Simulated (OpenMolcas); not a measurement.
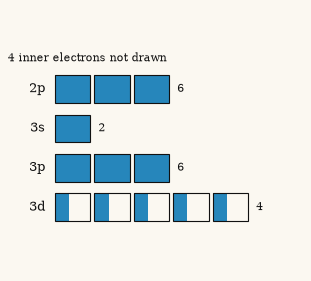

The outer shells of the leading configuration of the lowest level: a box for each of the 2l + 1 orbitals, shaded by the share of the shell that is filled, with the electron count at the right.

# Run report: Cr²⁺, multiconfigurational calculation (part 1 of 2)

System: Cr²⁺, among 4 point charges of −1.3 e at 2.09 Å, tetrahedron (Td), whose field is part of the energies.
Method: state-averaged CASSCF, active space 4 electrons in the shell 3d, basis ANO-RCC-VTZP, DKH2 scalar Hamiltonian, spin-orbit coupling by RASSI with atomic mean-field integrals (OpenMolcas).

Input file:
```
&GATEWAY
Coord
1

Cr 0.0 0.0 0.0
Basis=ANO-RCC-VTZP
Group=NoSym
NoMove
AngMom=0.0 0.0 0.0
AMFI
XField
4 Angstrom 0
1.206662 1.206662 1.206662 -1.300000
1.206662 -1.206662 -1.206662 -1.300000
-1.206662 1.206662 -1.206662 -1.300000
-1.206662 -1.206662 1.206662 -1.300000
&SEWARD
&RASSCF
FileOrb=start.orb
Symmetry=1
Spin=5
nActEl=4 0 0
Inactive=9
Ras2=5
CIRoot=5 5 1
SDav=5
CIMx=300
Iter=120 100
PrWF=0.3
OrbListing=Nothing
MaxOrb=0
>>> COPY $Project.JobIph JOB001
&RASSCF
FileOrb=start.orb
Symmetry=1
Spin=3
nActEl=4 0 0
Inactive=9
Ras2=5
CIRoot=45 45 1
SDav=45
CIMx=300
Iter=120 100
PrWF=0.3
OrbListing=Nothing
MaxOrb=0
>>> COPY $Project.JobIph JOB002
&RASSCF
FileOrb=start.orb
Symmetry=1
Spin=1
nActEl=4 0 0
Inactive=9
Ras2=5
CIRoot=50 50 1
SDav=50
CIMx=300
Iter=120 100
PrWF=0.3
OrbListing=Nothing
MaxOrb=0
>>> COPY $Project.JobIph JOB003
&RASSI
NrOfJobIphs=3 5 45 50
1 2 3 4 5
1 2 3 4 5 6 7 8 9 10 11 12 13 14 15 16 17 18 19 20 21 22 23 24 25 26 27
28 29 30 31 32 33 34 35 36 37 38 39 40 41 42 43 44 45
1 2 3 4 5 6 7 8 9 10 11 12 13 14 15 16 17 18 19 20 21 22 23 24 25 26 27
28 29 30 31 32 33 34 35 36 37 38 39 40 41 42 43 44 45 46 47 48 49 50
IphNames
JOB001
JOB002
JOB003
EJob
SpinOrbit
DIPRint=1.0
SOCoupling=1000.0
Subsets=2
Property=9
'ANGMOM' 1 'ANGMOM' 2 'ANGMOM' 3 'MLTPL  1' 1 'MLTPL  1' 2 'MLTPL  1' 3
'AMFI' 1 'AMFI' 2 'AMFI' 3
SOProperty=3
'ANGMOM' 1 'ANGMOM' 2 'ANGMOM' 3
```

The file start.orb holds starting orbitals from an earlier step. A driver script formed the levels outside the program, from RASSI's spin-orbit matrix and the active-space energies, averaged over the components of each term or state.

Command:
```bash
OMP_NUM_THREADS=1 MOLCAS_MEM=1689 MOLCAS_PROJECT=a pymolcas a.inp > a.log  # once for each step of the input, in one work folder
```

Output (extracts):
```
--- SEWARD ---
Basis set label: CR.ANO-RCC...6S5P3D2F1G.

      Electronic valence basis set:
      ------------------
      Associated Effective Charge  24.000000 au
      Associated Actual Charge     24.000000 au
      Nuclear Model: Point charge

      Shell  nPrim  nBasis  Cartesian Spherical Contaminant
         s      21       6        X
         p      15       5        X
         d      10       3                 X
         f       6       2                 X
         g       4       1                 X
                  Relativistic Douglas-Kroll-Hess integrals:
                    - DKH order of Hamiltonian: 2
                    - DKH order of Properties : 0
                  Atomic mean-field integrals
--- RASSCF ---
Wave function specifications:
      -----------------------------

      Number of closed shell electrons          18
      Number of electrons in active shells       4
      Max number of holes in RAS1 space          0
      Max nr of electrons in RAS3 space          0
      Number of inactive orbitals                9
      Number of active orbitals                  5
      Number of secondary orbitals              45
      Spin quantum number                      2.0
      State symmetry                             1
Orbital specifications:
      -----------------------

      Symmetry species                           1
                                                 a
      Frozen orbitals                            0
      Inactive orbitals                          9
      Active orbitals                            5
      RAS1 orbitals                              0
      RAS2 orbitals                              5
      RAS3 orbitals                              0
      Secondary orbitals                        45
      Deleted orbitals                           0
      Number of basis functions                 59
      Number of CSFs                             5
      Number of root(s) required                 5
      Iter CI   SX   CI       RASSCF       Energy    max ROT     max BLB   max BLB  Level Ln srch  Step   QN
          iter iter root      energy       change     param      element    value   shift minimum  type update
 Nr of preliminary CI iterations:   1
      Total energies have been shifted. Add                -1000.00 au
        1   1   13    0   -51.42428091    0.00E+00  -1.29E-01*   7  21 1 -1.67E-01*  0.27   0.00    SX    NO
        2   1   13    0   -51.49744782   -7.32E-02* -2.62E-02    8  22 1  1.40E-01*  0.46   0.00    SX    NO
        3   1   12    0   -51.50765481   -1.02E-02* -1.54E-02    9  23 1 -4.08E-02*  0.39   0.00    SX    NO
        4   1   12    0   -51.50914950   -1.49E-03*  5.42E-03    9  23 1  2.15E-02*  0.42   0.00    SX    NO
        5   1   12    0   -51.50942666   -2.77E-04* -1.86E-03    9  23 1 -8.13E-03*  0.40   0.72    QN   YES
        6   1    9    0   -51.50948460   -5.79E-05*  6.04E-04   10  20 1  3.59E-04*  0.41   1.05    QN   YES
        7   1    9    0   -51.50948599   -1.39E-06*  3.30E-04   10  20 1  1.41E-04*  0.41   1.55    LS   YES
        8   1    8    0   -51.50948619   -1.99E-07* -6.86E-05    9  23 1  1.63E-04*  0.41   1.00    QN   YES
        9   1    6    0   -51.50948624   -4.71E-08* -1.73E-05   13  30 1 -1.94E-05   0.41   1.13    QN   YES
       10   1    5    0   -51.50948624   -1.44E-09  -3.69E-06    9  23 1 -7.89E-06   0.41   1.18    QN   YES
      Convergence after 10 iterations
       11   1    5    0   -51.50948624   -8.37E-11  -3.69E-06    7  21 1 -1.33E-06   0.41   1.18    QN   YES
      Natural orbitals and occupation numbers for root  1
      sym 1:   1.000000   0.000000   1.000000   1.000000   1.000000
      Natural orbitals and occupation numbers for root  2
      sym 1:   1.000000   1.000000   1.000000   0.000000   1.000000
      Natural orbitals and occupation numbers for root  3
      sym 1:   0.000000   1.000000   1.000000   1.000000   1.000000
::    RASSCF root number  1 Total energy:  -1051.51164406
::    RASSCF root number  2 Total energy:  -1051.51164406
::    RASSCF root number  3 Total energy:  -1051.51164406
::    RASSCF root number  4 Total energy:  -1051.50624951
::    RASSCF root number  5 Total energy:  -1051.50624951
--- RASSCF ---
Wave function specifications:
      -----------------------------

      Number of closed shell electrons          18
      Number of electrons in active shells       4
      Max number of holes in RAS1 space          0
      Max nr of electrons in RAS3 space          0
      Number of inactive orbitals                9
      Number of active orbitals                  5
      Number of secondary orbitals              45
      Spin quantum number                      1.0
      State symmetry                             1
Orbital specifications:
      -----------------------

      Symmetry species                           1
                                                 a
      Frozen orbitals                            0
      Inactive orbitals                          9
      Active orbitals                            5
      RAS1 orbitals                              0
      RAS2 orbitals                              5
      RAS3 orbitals                              0
      Secondary orbitals                        45
      Deleted orbitals                           0
      Number of basis functions                 59
      Number of CSFs                            45
      Number of root(s) required                45
      Iter CI   SX   CI       RASSCF       Energy    max ROT     max BLB   max BLB  Level Ln srch  Step   QN
          iter iter root      energy       change     param      element    value   shift minimum  type update
 Nr of preliminary CI iterations:   1
      Total energies have been shifted. Add                -1000.00 au
        1   1   11    0   -51.37058427    0.00E+00   1.77E-02   12  29 1 -1.67E-02*  0.41   0.00    SX    NO
        2   1   11    0   -51.37198993   -1.41E-03* -1.66E-03    7  21 1 -1.67E-02*  0.39   0.00    SX    NO
        3   1   11    0   -51.37213352   -1.44E-04* -2.03E-03   12  29 1 -2.33E-03*  0.39   0.00    SX    NO
        4   1   10    0   -51.37215444   -2.09E-05* -4.45E-04    7  21 1 -2.65E-03*  0.39   0.00    SX    NO
        5   1   10    0   -51.37215801   -3.57E-06*  2.36E-04    7  21 1  6.92E-04*  0.39   0.75    QN   YES
        6   1    8    0   -51.37215879   -7.85E-07*  1.29E-04   10  20 1  5.47E-05   0.39   1.14    QN   YES
        7   1    7    0   -51.37215884   -4.45E-08*  4.66E-05    7  21 1 -2.37E-05   0.39   1.24    QN   YES
        8   1    7    0   -51.37215884   -3.58E-09   6.79E-06   12  29 1  5.42E-06   0.39   1.13    QN   YES
      Convergence after  8 iterations
        9   1    7    0   -51.37215884   -1.73E-10   6.79E-06    6  16 1  1.94E-06   0.39   1.13    QN   YES
      Natural orbitals and occupation numbers for root  1
      sym 1:   0.372624   0.702163   1.481558   0.412152   1.031503
      Natural orbitals and occupation numbers for root  2
      sym 1:   1.401709   1.114732   0.654702   0.459770   0.369086
      Natural orbitals and occupation numbers for root  3
      sym 1:   0.369195   0.495003   1.169663   0.617465   1.348673
::    RASSCF root number  1 Total energy:  -1051.42382871
::    RASSCF root number  2 Total energy:  -1051.42382871
::    RASSCF root number  3 Total energy:  -1051.42382871
::    RASSCF root number  4 Total energy:  -1051.42184897
::    RASSCF root number  5 Total energy:  -1051.42184897
::    RASSCF root number  6 Total energy:  -1051.42184897
::    RASSCF root number  7 Total energy:  -1051.41849636
::    RASSCF root number  8 Total energy:  -1051.41849636
::    RASSCF root number  9 Total energy:  -1051.41849636
::    RASSCF root number 10 Total energy:  -1051.41748864
::    RASSCF root number 11 Total energy:  -1051.41748864
::    RASSCF root number 12 Total energy:  -1051.41022712
::    RASSCF root number 13 Total energy:  -1051.41022712
::    RASSCF root number 14 Total energy:  -1051.41022712
::    RASSCF root number 15 Total energy:  -1051.40642293
::    RASSCF root number 16 Total energy:  -1051.40642293
::    RASSCF root number 17 Total energy:  -1051.40642293
::    RASSCF root number 18 Total energy:  -1051.40503452
::    RASSCF root number 19 Total energy:  -1051.40503452
::    RASSCF root number 20 Total energy:  -1051.40503452
::    RASSCF root number 21 Total energy:  -1051.40350489
::    RASSCF root number 22 Total energy:  -1051.39887110
::    RASSCF root number 23 Total energy:  -1051.39887110
::    RASSCF root number 24 Total energy:  -1051.39887110
::    RASSCF root number 25 Total energy:  -1051.39597019
::    RASSCF root number 26 Total energy:  -1051.39597019
::    RASSCF root number 27 Total energy:  -1051.39322559
::    RASSCF root number 28 Total energy:  -1051.39322559
::    RASSCF root number 29 Total energy:  -1051.39322559
::    RASSCF root number 30 Total energy:  -1051.39218248
--- RASSCF ---
Wave function specifications:
      -----------------------------

      Number of closed shell electrons          18
      Number of electrons in active shells       4
      Max number of holes in RAS1 space          0
      Max nr of electrons in RAS3 space          0
      Number of inactive orbitals                9
      Number of active orbitals                  5
      Number of secondary orbitals              45
      Spin quantum number                      0.0
      State symmetry                             1
Orbital specifications:
      -----------------------

      Symmetry species                           1
                                                 a
      Frozen orbitals                            0
      Inactive orbitals                          9
      Active orbitals                            5
      RAS1 orbitals                              0
      RAS2 orbitals                              5
      RAS3 orbitals                              0
      Secondary orbitals                        45
      Deleted orbitals                           0
      Number of basis functions                 59
      Number of CSFs                            50
      Number of root(s) required                50
      Iter CI   SX   CI       RASSCF       Energy    max ROT     max BLB   max BLB  Level Ln srch  Step   QN
          iter iter root      energy       change     param      element    value   shift minimum  type update
 Nr of preliminary CI iterations:   1
      Total energies have been shifted. Add                -1000.00 au
        1   1   11    0   -51.30429495    0.00E+00  -6.74E-03   12  29 1 -6.23E-03*  0.39   0.00    SX    NO
        2   1   11    0   -51.30465811   -3.63E-04* -8.59E-04    7  21 1 -8.62E-03*  0.38   0.00    SX    NO
        3   1   10    0   -51.30469660   -3.85E-05*  8.17E-04    7  21 1  1.39E-03*  0.38   0.00    SX    NO
        4   1   10    0   -51.30470263   -6.03E-06*  2.12E-04    7  21 1 -1.46E-03*  0.38   0.00    SX    NO
        5   1    9    0   -51.30470375   -1.12E-06* -1.03E-04    7  21 1  4.27E-04*  0.38   0.74    QN   YES
        6   1    7    0   -51.30470402   -2.71E-07*  6.40E-05   13  19 1  2.64E-05   0.38   1.13    QN   YES
        7   1    7    0   -51.30470404   -1.57E-08*  2.69E-05    7  21 1 -1.53E-05   0.38   1.30    QN   YES
        8   1    6    0   -51.30470404   -1.63E-09   2.90E-06   12  29 1  2.39E-06   0.38   1.10    QN   YES
      Convergence after  8 iterations
        9   1    6    0   -51.30470404   -5.62E-11   2.90E-06    6  16 1  1.11E-06   0.38   1.10    QN   YES
      Natural orbitals and occupation numbers for root  1
      sym 1:   1.742468   0.171688   1.742468   0.171688   0.171688
      Natural orbitals and occupation numbers for root  2
      sym 1:   0.946990   0.121693   1.714460   0.174644   1.042213
      Natural orbitals and occupation numbers for root  3
      sym 1:   0.114843   0.853359   1.130270   0.274594   1.626934
::    RASSCF root number  1 Total energy:  -1051.38384278
::    RASSCF root number  2 Total energy:  -1051.38069134
::    RASSCF root number  3 Total energy:  -1051.38069134
::    RASSCF root number  4 Total energy:  -1051.38069134
::    RASSCF root number  5 Total energy:  -1051.37764213
::    RASSCF root number  6 Total energy:  -1051.37764213
::    RASSCF root number  7 Total energy:  -1051.37764213
::    RASSCF root number  8 Total energy:  -1051.37332179
::    RASSCF root number  9 Total energy:  -1051.37332179
::    RASSCF root number 10 Total energy:  -1051.37259268
::    RASSCF root number 11 Total energy:  -1051.37216270
::    RASSCF root number 12 Total energy:  -1051.37216270
::    RASSCF root number 13 Total energy:  -1051.37216270
::    RASSCF root number 14 Total energy:  -1051.37035447
::    RASSCF root number 15 Total energy:  -1051.36855842
::    RASSCF root number 16 Total energy:  -1051.36855842
::    RASSCF root number 17 Total energy:  -1051.36855842
::    RASSCF root number 18 Total energy:  -1051.36674733
::    RASSCF root number 19 Total energy:  -1051.36674733
::    RASSCF root number 20 Total energy:  -1051.36238537
::    RASSCF root number 21 Total energy:  -1051.36238537
::    RASSCF root number 22 Total energy:  -1051.36238537
::    RASSCF root number 23 Total energy:  -1051.34366703
::    RASSCF root number 24 Total energy:  -1051.33589166
::    RASSCF root number 25 Total energy:  -1051.33589166
::    RASSCF root number 26 Total energy:  -1051.33589166
::    RASSCF root number 27 Total energy:  -1051.32943187
::    RASSCF root number 28 Total energy:  -1051.32943187
::    RASSCF root number 29 Total energy:  -1051.30699731
::    RASSCF root number 30 Total energy:  -1051.30558784
```

(Continued in part 2.) Outcome of the run: converged.

Timing: the OpenMolcas run behind this took 29 s on one thread of Arm Neoverse V1. The host was shared with other jobs, which can slow a run.
